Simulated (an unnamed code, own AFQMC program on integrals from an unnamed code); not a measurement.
# TiCl3 (doublet): AFQMC on the coupled-cluster ladder as a fragment species, def2-TZVP

Aim: compute TiCl3 (doublet) with auxiliary-field quantum Monte Carlo on the same integrals as coupled cluster, and set the energies side by side.

Method: def2-TZVP, frozen cores; program: unnamed code, Gaussian basis, and an in-house AFQMC program on its integrals; all values are calculated.

The runs, in order: PBE (unrestricted); r2SCAN (unrestricted); PBE0 (unrestricted); CCSD(T) on UHF; B3LYP (unrestricted); CCSD(T) on UHF; wB97M-V (unrestricted); B2PLYP (unrestricted); CCSD(T) on UHF; Phaseless AFQMC, CISD trial on UHF.

32 further runs of the same task are left out: 4 that didn't finish, 28 set aside as unsound or not needed.

## Step 1: The system

The geometry is a PBE0/def2-SVP stationary point (not a proven minimum).

4 atoms, charge 0, spin multiplicity 2.

Atoms are counted from 1 here; the program's logs count them from 0.

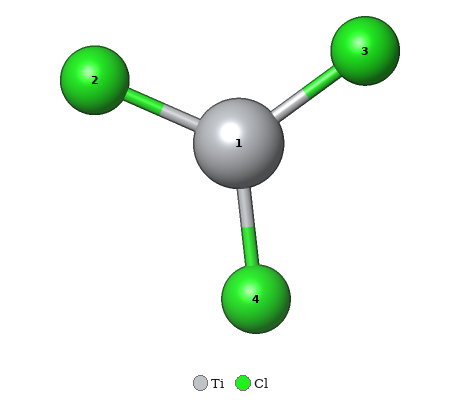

The structure; titanium light grey, chlorine green; atoms are numbered from 1 in the order of the file.

## Step 2: PBE (unrestricted)

The input, in.yaml:

```yaml
crystal:
  periodic: [false, false, false]
  atoms:
    - {symbol: Ti, position_ang: [0.733905, -0.527296, -0.512731]}
    - {symbol: Cl, position_ang: [1.974497, -1.288976, 1.115808]}
    - {symbol: Cl, position_ang: [-0.936323, -1.718594, -1.262708]}
    - {symbol: Cl, position_ang: [1.168020, 1.422566, -1.396269]}
basis:
  gaussian: {orbitals: def2-TZVP}
magnetization: {spin_polarized: true, initial_magnetization: 1}
hamiltonian: {xc: {name: PBE}}
output: {orbitals: {seedname: orbitals}}
```

Run with:

```bash
dft run in.yaml --threads 2 --pin off --events-out ev --progress --plain --max-ram 11520MiB --backend cpu
```

Standard output:

```text
Functional definition: PBE
  name "PBE"
  cite "Perdew, Burke & Ernzerhof, Phys. Rev. Lett. 77, 3865 (1996) doi:10.1103/PhysRevLett.77.3865"
  parent pbe
  parameter kappa = 0.804
  parameter beta = 0.06672455060314922
  exchange = pbe_x(kappa = kappa, mu = beta*pi^2/3)
  correlation = pbe_c(beta = beta)
1181 factors; their error is unknown
mean field evaluation 1: about -60662.8662 eV, gradient 3.8e1 eV
mean field evaluation 2: about -60628.0779 eV, gradient 8.2e1 eV
mean field evaluation 4: about -60668.4742 eV, gradient 6.5e0 eV
mean field evaluation 8: about -60668.6584 eV, gradient 9.8e-2 eV
mean field evaluation 16: about -60668.6584 eV, gradient 7.9e-5 eV
mean field evaluation 32: about -60668.5707 eV, gradient 9.0e-1 eV
mean field -60668.65844234 eV, -2229.5320750623 hartree, gradient 2.0e-5 eV, S^2 0.755274; 4 other end points of the search recorded, 0 dependent functions left out
reference -60668.65849097 eV, -2229.5320768494 hartree; 37, 36 occupied and 119, 120 virtual orbitals, 1181 factors
Total energy: -60668.65849097 eV, -2229.5320768494 hartree
```

Wall time 6.5 s (2 threads of AMD EPYC 7R13 (Zen 3), shared host); peak memory 6.2 GiB.

From the report: ⟨S²⟩ of the determinant 0.755 (pure doublet: 0.75).

## Step 3: r2SCAN (unrestricted)

Changes to in.yaml since step 2:

```diff
@@ -10,3 +10,2 @@
 magnetization: {spin_polarized: true, initial_magnetization: 1}
-hamiltonian: {xc: {name: PBE}}
-output: {orbitals: {seedname: orbitals}}
+hamiltonian: {xc: {name: r2SCAN}}
```

The command is unchanged.

Standard output, cut to the lines that bear on the results:

```text
Functional definition: r2SCAN
  name "r2SCAN"
  cite "Furness, Kaplan, Ning, Perdew & Sun, J. Phys. Chem. Lett. 11, 8208 (2020) doi:10.1021/acs.jpclett.0c02405"
  cite "Furness, Kaplan, Ning, Perdew & Sun, J. Phys. Chem. Lett. 11, 9248 (2020) doi:10.1021/acs.jpclett.0c03077"
  parent r2scan
[...]
1181 factors; their error is unknown
[...]
mean field -60686.81206259 eV, -2230.1992083014 hartree, gradient 2.6e-5 eV, S^2 0.757310; 4 other end points of the search recorded, 0 dependent functions left out
reference -60686.81207875 eV, -2230.1992088956 hartree; 37, 36 occupied and 119, 120 virtual orbitals, 1181 factors
Total energy: -60686.81207875 eV, -2230.1992088956 hartree
```

It took 13 s on 2 threads of AMD EPYC 7R13 (Zen 3), shared host; peak memory 6.2 GiB.

From the report: ⟨S²⟩ of the determinant 0.757 (pure doublet: 0.75).

## Step 4: PBE0 (unrestricted)

Changes to in.yaml since step 3:

```diff
@@ -10,2 +10,3 @@
 magnetization: {spin_polarized: true, initial_magnetization: 1}
-hamiltonian: {xc: {name: r2SCAN}}
+hamiltonian: {xc: {name: PBE0}}
+output: {orbitals: {seedname: orbitals}}
```

Launched as before.

Standard output:

```text
Functional definition: PBE0
  name "PBE0"
  cite "Adamo & Barone, J. Chem. Phys. 110, 6158 (1999) doi:10.1063/1.478522"
  cite "Perdew, Burke & Ernzerhof, Phys. Rev. Lett. 77, 3865 (1996) doi:10.1103/PhysRevLett.77.3865"
  parent pbe
  parameter a = 0.25
  parameter kappa = 0.804
  parameter beta = 0.06672455060314922
  exchange = (1 - a)*pbe_x(kappa = kappa, mu = beta*pi^2/3) + a*exact_x
  correlation = pbe_c(beta = beta)
1270 factors; their error is unknown
mean field evaluation 1: about -60670.9557 eV, gradient 1.3e1 eV
mean field evaluation 2: about -60671.3546 eV, gradient 1.1e1 eV
mean field evaluation 4: about -60671.7452 eV, gradient 2.6e0 eV
mean field evaluation 8: about -60671.7755 eV, gradient 9.3e-2 eV
mean field evaluation 16: about -60672.0115 eV, gradient 5.6e-4 eV
mean field evaluation 32: about -60671.9591 eV, gradient 1.0e0 eV
mean field -60672.01151641 eV, -2229.6552982615 hartree, gradient 1.4e-5 eV, S^2 0.755470; 4 other end points of the search recorded, 0 dependent functions left out
reference -60672.01155069 eV, -2229.6552995214 hartree; 37, 36 occupied and 119, 120 virtual orbitals, 1270 factors
Total energy: -60672.01155069 eV, -2229.6552995214 hartree
```

Run time: 16 s. Hardware: 2 threads of AMD EPYC 7R13 (Zen 3), shared host; peak memory 6.2 GiB.

From the report: ⟨S²⟩ of the determinant 0.755 (pure doublet: 0.75).

## Step 5: CCSD(T) on UHF

Changes to in.yaml since step 4:

```diff
@@ -10,3 +10,2 @@
 magnetization: {spin_polarized: true, initial_magnetization: 1}
-hamiltonian: {xc: {name: PBE0}}
-output: {orbitals: {seedname: orbitals}}
+correlation: {method: ccsd_t, electrons: outside_noble_gas, hamiltonian_folder: ham}
```

Run with:

```bash
dft run in.yaml --threads 2 --pin off --events-out ev --progress --plain --max-ram 34560MiB --backend cuda --devices 0, --max-vram 37GiB
```

Standard output, cut to the lines that bear on the results:

```text
Functional definition: HF
  name "HF"
  cite "Fock, Z. Phys. 61, 126 (1930) doi:10.1007/BF01340294"
  parent pbe
[...]
1045 factors; integrals over basis functions are off by at most 4.7e-4 eV
[...]
mean field -60604.90405321 eV, -2227.1891444762 hartree, gradient 2.2e-6 eV, S^2 0.755943; 13 other end points of the search recorded, 0 dependent functions left out
determinant -60604.90405321 eV, -2227.1891444762 hartree, with singles and doubles -60623.75170615 eV, -2227.8817829462 hartree
determinant -60604.56920972 eV, -2227.1768392048 hartree, with singles and doubles -60623.31434352 eV, -2227.8657101659 hartree
determinant -60604.56919269 eV, -2227.1768385788 hartree, with singles and doubles -60623.31439790 eV, -2227.8657121646 hartree
determinant -60604.56913254 eV, -2227.1768363685 hartree, with singles and doubles -60623.31430323 eV, -2227.8657086856 hartree
[...]
determinant -60604.90405321 eV, -2227.1891444762 hartree, with singles and doubles -60623.71822671 eV, -2227.8805525995 hartree
determinant -60604.56920972 eV, -2227.1768392048 hartree, with singles and doubles -60623.27116001 eV, -2227.8641232015 hartree
determinant -60604.56919269 eV, -2227.1768385788 hartree, with singles and doubles -60623.27114476 eV, -2227.8641226409 hartree
determinant -60604.56913254 eV, -2227.1768363685 hartree, with singles and doubles -60623.27116343 eV, -2227.8641233269 hartree
24 core orbitals not correlated: weight in the atoms' cores, before any rotation towards them, 0.997 or more for the frozen orbitals, at most 0.002 for the correlated occupied ones
reference -60604.90405321 eV, -2227.1891444762 hartree; 13, 12 occupied and 119, 120 virtual orbitals, 1045 factors
second order -17.51433591 eV of doubles, -0.00000000 eV of singles
cycle   1  -18.81417407 eV  change   -5.7e-7 eV  update   2.2e-6
perturbative correction -0.99035371 eV, -0.0363948275 hartree
Total energy: -60624.70858099 eV, -2227.9169474481 hartree
```

Run time: 43 s. Hardware: 1 × NVIDIA H100 80GB HBM3 with 2 threads of AMD EPYC 7R13 (Zen 3), shared host; peak host memory 6.2 GiB.

From the report: ⟨S²⟩ of the determinant 0.756 (pure doublet: 0.75); correlation -19.8045 eV; T1 0.023; largest double amplitude 0.02.

This run also writes the integrals to the folder ham.

## Step 6: B3LYP (unrestricted)

Changes to in.yaml since step 5:

```diff
@@ -10,2 +10,2 @@
 magnetization: {spin_polarized: true, initial_magnetization: 1}
-correlation: {method: ccsd_t, electrons: outside_noble_gas, hamiltonian_folder: ham}
+hamiltonian: {xc: {name: B3LYP}}
```

Run with:

```bash
dft run in.yaml --threads 2 --pin off --events-out ev --progress --plain --max-ram 11520MiB --backend cpu
```

Standard output, cut to the lines that bear on the results:

```text
Functional definition: B3LYP
  name "B3LYP"
  cite "Stephens, Devlin, Chabalowski & Frisch, J. Phys. Chem. 98, 11623 (1994) doi:10.1021/j100096a001"
  cite "Becke, Phys. Rev. A 38, 3098 (1988) doi:10.1103/PhysRevA.38.3098"
  cite "Lee, Yang & Parr, Phys. Rev. B 37, 785 (1988) doi:10.1103/PhysRevB.37.785"
  cite "Vosko, Wilk & Nusair, Can. J. Phys. 58, 1200 (1980) doi:10.1139/p80-159"
[...]
1252 factors; their error is unknown
[...]
mean field -60691.53642556 eV, -2230.3728254385 hartree, gradient 5.5e-6 eV, S^2 0.754187; 4 other end points of the search recorded, 0 dependent functions left out
reference -60691.53668731 eV, -2230.3728350577 hartree; 37, 36 occupied and 119, 120 virtual orbitals, 1252 factors
Total energy: -60691.53668731 eV, -2230.3728350577 hartree
```

Wall time 11 s (2 threads of AMD EPYC 7R13 (Zen 3), shared host); peak memory 6.2 GiB.

From the report: ⟨S²⟩ of the determinant 0.754 (pure doublet: 0.75).

## Step 7: CCSD(T) on UHF

Changes to in.yaml since step 6:

```diff
@@ -8,4 +8,4 @@
 basis:
-  gaussian: {orbitals: def2-TZVP}
+  gaussian: {orbitals: def2-TZVPP}
 magnetization: {spin_polarized: true, initial_magnetization: 1}
-hamiltonian: {xc: {name: B3LYP}}
+correlation: {method: ccsd_t, electrons: outside_noble_gas}
```

Run with:

```bash
dft run in.yaml --threads 2 --pin off --events-out ev --progress --plain --max-ram 34560MiB --backend cuda --devices 0, --max-vram 37GiB
```

Standard output, cut to the lines that bear on the results:

```text
Functional definition: HF
  name "HF"
  cite "Fock, Z. Phys. 61, 126 (1930) doi:10.1007/BF01340294"
  parent pbe
[...]
1193 factors; integrals over basis functions are off by at most 5.9e-4 eV
[...]
mean field -60605.05788933 eV, -2227.1947978490 hartree, gradient 2.5e-6 eV, S^2 0.756102; 14 other end points of the search recorded, 0 dependent functions left out
determinant -60605.05788933 eV, -2227.1947978490 hartree, with singles and doubles -60624.29897690 eV, -2227.9018947753 hartree
determinant -60604.72943063 eV, -2227.1827272144 hartree, with singles and doubles -60623.87485860 eV, -2227.8863087152 hartree
determinant -60604.72941300 eV, -2227.1827265669 hartree, with singles and doubles -60623.87483961 eV, -2227.8863080174 hartree
determinant -60604.72936181 eV, -2227.1827246854 hartree, with singles and doubles -60623.87481136 eV, -2227.8863069793 hartree
[...]
determinant -60604.72943063 eV, -2227.1827272144 hartree, with singles and doubles -60623.82985951 eV, -2227.8846550293 hartree
determinant -60604.72941300 eV, -2227.1827265669 hartree, with singles and doubles -60623.82984174 eV, -2227.8846543760 hartree
determinant -60604.72936181 eV, -2227.1827246854 hartree, with singles and doubles -60623.82985703 eV, -2227.8846549382 hartree
determinant -60604.72934183 eV, -2227.1827239514 hartree, with singles and doubles -60623.82984366 eV, -2227.8846544466 hartree
24 core orbitals not correlated: weight in the atoms' cores, before any rotation towards them, 0.997 or more for the frozen orbitals, at most 0.002 for the correlated occupied ones
reference -60605.05788933 eV, -2227.1947978490 hartree; 13, 12 occupied and 153, 154 virtual orbitals, 1193 factors
second order -17.96027567 eV of doubles, -0.00000000 eV of singles
cycle   1  -19.20433484 eV  change   -1.5e-6 eV  update   2.1e-6
perturbative correction -1.02280710 eV, -0.0375874677 hartree
Total energy: -60625.28503127 eV, -2227.9381316050 hartree
```

Run time: 29 s. Hardware: 1 × NVIDIA H100 80GB HBM3 with 2 threads of AMD EPYC 7R13 (Zen 3), shared host; peak host memory 6.2 GiB.

From the report: ⟨S²⟩ of the determinant 0.756 (pure doublet: 0.75); correlation -20.2271 eV; T1 0.023; largest double amplitude 0.02.

(Part 1 of 2 ends here.)
